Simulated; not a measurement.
# What goes wrong in a band-gap calculation: CuI (Marshite)

Aim: a reference run on CuI (Marshite), then inputs with one mistake each.

Main program and level: unnamed code; DFT, PBE, plane waves, PAW.

The database entry behind the starting cell differs from later determinations by our own check (about 0.15 % long (mineral sample)), so it need not match the best structure at ambient conditions.

## 1. Set-up

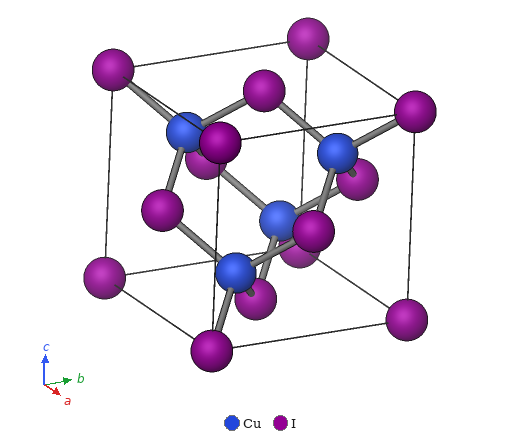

Start, viewed slightly off an axis; copper blue, iodine purple. This picture shows the conventional cell, with its axes. Bonds to atoms that aren't drawn are left out. Some periodic images of atoms are drawn too.

The cell and positions come from the Crystallography Open Database and are kept as given unless a step says otherwise. Spin-orbit coupling is left out unless a step names it. The default PAW set here is soft_2. Its files were made with PBE.

## 2. The sound run: PBE bands

The cheap functional maps the bands first; the places of the edges decide which points the dearer methods must see.

Input file input.yaml:

```yaml
crystal:
  lattice:
    - [0.0, 3.0315, 3.0315]
    - [3.0315, 0.0, 3.0315]
    - [3.0315, 3.0315, 0.0]
  atoms:
    - { symbol: Cu, position: [0.25, 0.25, 0.25] }
    - { symbol: I, position: [0.0, 0.0, 0.0] }
kpoints:
  mp_grid: { grid: [6, 6, 6] }
  band_path:
    path:
      - [[0.0, 0.0, 0.0], [-0.5, -0.5, 0.0], [-0.375, -0.375, 0.25]]
      - [[-0.375, 0.0, 0.375], [0.0, 0.0, 0.0], [0.0, 0.0, 0.5], [-0.5, -0.25, 0.25], [-0.5, -0.5, 0.0]]
    npoints: 10
hamiltonian:
  xc: pbe
scf:
  occupations: { method: fermi_dirac, width: 0.02 }
  n_extra_bands: 4
output:
  eigenvalues: true
  write_density: true
  write_potential: true
  elf: true
  volumetric_format: npy
```

Run with:

```console
$ dft run input.yaml --threads 3 --pin off --max-ram 92160MiB --backend cuda --events-out ev --progress --plain --runs-dir out --devices 1 --max-vram 13GiB  # rebuilt from the run's record
```

Numbers of over 12 decimals in the logs are rounded to 6 here.

The log of the run:

```text
scf.n_extra_bands = 4 over 18 filled bands (N_el = 36.0): the run solves 22 bands
GPUs: using 1 of 1 available (devices: 1).
Engine: dft, x86_64-unknown-linux-gnu
Pseudopotentials: kind: paw
Pseudopotential: Cu, paw, valence charge 19, recommended cutoff 420 eV (normal), Cu.paw
Pseudopotential: I, paw, valence charge 17, recommended cutoff 420 eV (normal), I.paw
Functional definition: PBE
  parameter kappa = 0.804
  parameter beta = 0.066725
  exchange = pbe_x(kappa = kappa, mu = beta*pi^2/3)
  correlation = pbe_c(beta = beta)
device memory: the entry about to start is reckoned to put 0.9 GiB on a device that reports 58.3 GiB free (of which the cap on the GPU budget leaves the run 13.0 GiB)
GPU FFT provider: cuFFT
GPU libraries: cuBLAS 13.8.2, cuFFT 12.4.0, cuSOLVER 12.3.4
Crystal: 2 atoms, lattice volume = 55.719 Å³
Basis set: ecut = 420 eV, 1067 PW (Γ)
Bands: 22, of which v1, the nominal top of the filled ones, is band 18 counted from 1 (17 counted from 0)
Symmetry: 24 space group operations
Space group: F-43m (ITA 216), of the structure as read, at distance tolerance 3.8e-5 Å
k-points: 16 of 216 (time reversal used)
Non-local potential: Cu, projectors of the file, l = 0: 3, l = 1: 2, l = 2: 3, l = 3: 1
Non-local potential: I, projectors of the file, l = 0: 2, l = 1: 2, l = 2: 2, l = 3: 2
PAW form: soft (Blöchl's): semilocal exchange-correlation on the pseudo side does not see the compensation charge
PAW one-centre angular grid: Cu, 590 points (default); XC on 64 Gauss nodes
PAW one-centre angular grid: I, 590 points (default); XC on 64 Gauss nodes
Initial density: superposition of atomic densities (neutral atoms: chi_scale 0, normalization atom), corrected by the library's trained network
Initial wavefunctions: pseudopotential atomic-orbital guess
GPU buffer pool allocated for 27000 grid points (all kernels)
GPU transforms: local potential and band sums: pruned to the plane-wave sphere, on 30×30×30
Functional: x = pbe(κ = 0.804, μ = 0.219515), c = pbe(β = 0.066725)
SCF iter   1: F=—  HF=-14138.363506 eV  |F-HF|=—  |Δ(HF+E_count)|=         —  Δρ=1.26e-3  dr2=6.77e-4  ethr=1.77e-3  ⟨swp⟩=6.6  Hψ=1747  notcnv=0
preconditioner: auto → none  [insulator: Δε(μ)=1.133 eV  Ē_g=8.970 eV  σ=0.020 eV  W_gap=1.00  n_scr=14 (ndim 8)  ℏωp=21.1 eV  f_vac=0.179  D(μ)=0.00/eV (n_scr^D=0)  ε∞_Penn≈6.5]
SCF iter   2: F=—  HF=-14138.363656 eV  |F-HF|=—  |Δ(HF+E_count)|=   1.49e-4  Δρ=2.11e-3  dr2=1.53e-3  ethr=1.88e-6  ⟨swp⟩=3.1  Hψ=875  notcnv=0
SCF iter   3: F=—  HF=-14138.363391 eV  |F-HF|=—  |Δ(HF+E_count)|=   2.64e-4  Δρ=2.02e-4  dr2=1.87e-5  ethr=1.88e-6  ⟨swp⟩=2.0  Hψ=679  notcnv=0
SCF iter   4: F=—  HF=-14138.363591 eV  |F-HF|=—  |Δ(HF+E_count)|=   1.99e-4  Δρ=6.18e-5  dr2=1.39e-6  ethr=5.19e-8  ⟨swp⟩=2.0  Hψ=496  notcnv=0
SCF iter   5: F=—  HF=-14138.363597 eV  |F-HF|=—  |Δ(HF+E_count)|=   6.04e-6  Δρ=2.47e-5  dr2=3.31e-7  ethr=3.86e-9  ⟨swp⟩=2.0  Hψ=569  notcnv=0
SCF iter   6: F=-14138.363597 eV  HF=-14138.363597 eV  |F-HF|=1.06e-8  |Δ(HF+E_count)|=   7.89e-7  Δρ=4.71e-6  dr2=8.12e-9  ethr=2.78e-10  ⟨swp⟩=5.0  Hψ=1313  notcnv=0
SCF 1 converged in 6 iterations: F = -14138.363597 eV  dr2 = 8.12e-9
[...]
device memory: the entry about to start is reckoned to put 1.3 GiB on a device that reports 57.3 GiB free (of which the cap on the GPU budget leaves the run 13.0 GiB)
NSCF: frozen V_eff on 62 k-points, pencils in batches of 32, up to order 100
SCF converged after 6 iterations
Free energy (F): -14138.363597 eV
Harris-Foulkes:  -14138.363597 eV  (|F-HF|=1.06e-8)
Internal energy: -14138.363597 eV  (E = F + TS)
E sigma→0 (E₀):  -14138.363597 eV
Fermi energy:    8.728825 eV
--- Per-component energies (eV) ---
  E_band       = -867.419429
  E_kinetic    = 489.442082
  E_local      = -7622.650039  (includes V_loc(G=0)·N_el)
  E_nonlocal   = 313.655692
  E_hartree    = 3542.940306
  E_xc         = -215.247101
  E_vxc        = -241.058040  (∫ρ·V_xc dr)
  E_paw        = -6492.373383  (= ΣΔE_a)
  E_vpaw       = -892.684856  (= ΣTr[D̂ρ^β])
  E_aug_tail   = 0.000298  (compensation charges beyond the density's cutoff)
  E_ewald      = -4154.131452
  E_smearing   = -0.000000  (= −TS)
  E_closure    = -0.000000  (closes the sum)
  Σ components = -14138.363597   (vs F -14138.363597, Δ=0.00e0)
--- Band table (eV; the first three rows and the last of 16) ---
  k-point 0: bands = [... 14 lower, 6.3085, 8.1574, 8.1574, 8.1574, 9.2782, 13.0325, 13.0325, 13.0325]
  k-point 1: bands = [... 14 lower, 6.2996, 7.2909, 7.9641, 7.9641, 10.2071, 13.0300, 13.3802, 13.3802]
  k-point 2: bands = [... 14 lower, 6.3106, 6.6040, 7.6174, 7.6174, 10.3875, 13.6406, 13.6406, 14.5711]
  k-point 15: bands = [... 14 lower, 6.2660, 6.3912, 6.5815, 6.8617, 12.0145, 12.0595, 15.2502, 15.3168]
```

Wall time 3.5 s (1 × NVIDIA H100 80GB HBM3 (shared by 6 runs) with 3 threads of AMD EPYC 7R13 (Zen 3), shared host); peak memory 0.92 GiB; 3.5 s of CPU time.

Reading the cycles: dr2 is the Hartree energy of the density residual (eV), the measure of convergence; HF is the Harris–Foulkes estimate of the energy, which meets the free energy F at convergence.

This step gave:

```yaml
filled_bands: 18
gap: 1.121 eV
valence_top_at: Γ
conduction_bottom_at: Γ
least_direct_gap: 1.121 eV
```

The gap is direct, at Γ.

## 3. Faulty input 1

input.yaml, the sections that differ from step 2:

```yaml
kpoints:
  mp_grid: { grid: [6, 6, 6] }
  KSPACING: 0.2
scf:
  occupations: { method: fixed }
  n_extra_bands: 4
output:
  eigenvalues: true
# crystal, hamiltonian: as in step 2
```

The log of the run:

```text
Error: YAML parse error: error: line 11 column 3: unknown field `KSPACING`, expected one of mp_grid, list, band_path, initial_grid, further_shifts
  --> <input>:11:3
   |
 9 | kpoints:
10 |   mp_grid: { grid: [6, 6, 6] }
11 |   KSPACING: 0.2
   |   ^ unknown field `KSPACING`, expected one of mp_grid, list, band_path, initial_grid, further_shifts
12 | hamiltonian:
13 |   xc: pbe
   |
```

Wall time 0.04 s (3 threads); peak memory 0.025 GiB.

What is the fault?

The run ended with an error.

The program's message: “Error: YAML parse error: error: line 11 column 3: unknown field `KSPACING`, expected one of mp_grid, list, band_path, initial_grid, further_shifts”

The fault: a key or word of another program. The word belongs to another program; here the wavefunction cutoff is basis.ecutwfc, the mesh kpoints.mp_grid and the screened hybrid hse06.

## 4. Faulty input 2

input.yaml, the sections that differ from step 3:

```yaml
kpoints:
  mp_grid: { grid: [3, 3, 3] }
scf:
  occupations: { method: fermi_dirac, width: 0.02 }
  n_extra_bands: 4
# crystal, hamiltonian, output: as in step 3
```

The log of the run:

```text
[...]
GPUs: using 1 of 1 available (devices: 1).
[...]
concurrent solve slots: 2 of 3 are kept, ahead of what memory takes: no pass of the eigensolver takes more rounds on 2
[...]
GPU FFT provider: cuFFT
GPU libraries: cuBLAS 13.8.2, cuFFT 12.4.0, cuSOLVER 12.3.4
Crystal: 2 atoms, lattice volume = 55.719 Å³
Basis set: ecut = 420 eV, 1067 PW (Γ)
Bands: 22, of which v1, the nominal top of the filled ones, is band 18 counted from 1 (17 counted from 0)
Symmetry: 24 space group operations
[...]
k-points: 4 of 27 (time reversal used)
[...]
GPU buffer pool allocated for 27000 grid points (all kernels)
[...]
SCF iter   1: F=—  HF=-14138.209558 eV  |F-HF|=—  |Δ(HF+E_count)|=         —  Δρ=2.63e-3  dr2=3.81e-3  ethr=1.77e-3  ⟨swp⟩=6.8  Hψ=435  notcnv=0
[...]
SCF iter   7: F=-14138.208814 eV  HF=-14138.208814 eV  |F-HF|=3.17e-10  |Δ(HF+E_count)|=   6.22e-8  Δρ=1.27e-6  dr2=1.23e-9  ethr=1.64e-10  ⟨swp⟩=1.0  Hψ=228  notcnv=0
SCF 1 converged in 7 iterations: F = -14138.208814 eV  dr2 = 1.23e-9
[...]
SCF converged after 7 iterations
Free energy (F): -14138.208814 eV
[...]
Internal energy: -14138.208814 eV  (E = F + TS)
E sigma→0 (E₀):  -14138.208814 eV
Fermi energy:    8.758401 eV
[...]
--- Band table (eV) ---
  k-point 0: bands = [... 14 lower, 6.3135, 8.1871, 8.1871, 8.1871, 9.3077, 13.0485, 13.0485, 13.0485]
  k-point 1: bands = [... 14 lower, 6.3160, 6.6129, 7.6409, 7.6409, 10.4126, 13.6582, 13.6582, 14.6135]
  k-point 2: bands = [... 14 lower, 6.3795, 6.7820, 6.9651, 6.9651, 11.0966, 11.4791, 15.7688, 16.0884]
  k-point 3: bands = [... 14 lower, 6.3135, 6.5449, 6.6271, 7.0956, 11.4551, 13.3831, 15.3464, 15.3771]
```

It took 1.8 s on 1 × NVIDIA H100 80GB HBM3 (shared by 6 runs) with 3 threads; peak memory 0.89 GiB.

It printed:

| Item | Value |
| --- | --- |
| Fermi energy | 8.758 eV |
| gap | 1.121 eV |
| least direct gap | 1.121 eV |

What is the fault?

The run ended normally, though the input holds a fault or crude settings.

The fault: gap read off a coarse mesh, no band path. The gap is then the least over a few points, which may miss the edges; the density is rough too. The gap by band count reads 1.12 eV against 1.12 eV.

## 5. Summary of results

- sound run: gap 1.12 eV
- a key or word of another program: refused
- gap read off a coarse mesh, no band path: converged, gap 1.12 eV

In words: 1 of the 2 faulty inputs ran to the end and printed a gap: a normal exit is no proof of a sound input, and warnings, forces and pressure in the log are worth a look. One did no harm to the gap here: gap read off a coarse mesh, no band path.

[Paths, hosts, dates, memory and timing lines, banners, echoed tables and standing remarks are left out of the program output.]

[Logs are printed without paths, hosts, clocks, repeated set-up lines and the standing remarks that a program may print on its own settings, such as how far it seeks lower states.]

[Runs of the session that timed out or met a known fault of the program may be left out.]

[Cells called generated may have been cut or substituted from an entry of the Crystallography Open Database or the Materials Project.]

[Hosts, paths, dates, database ids (printed as entryN), source tags and the programs' standing remarks are cut or masked in the printed files.]
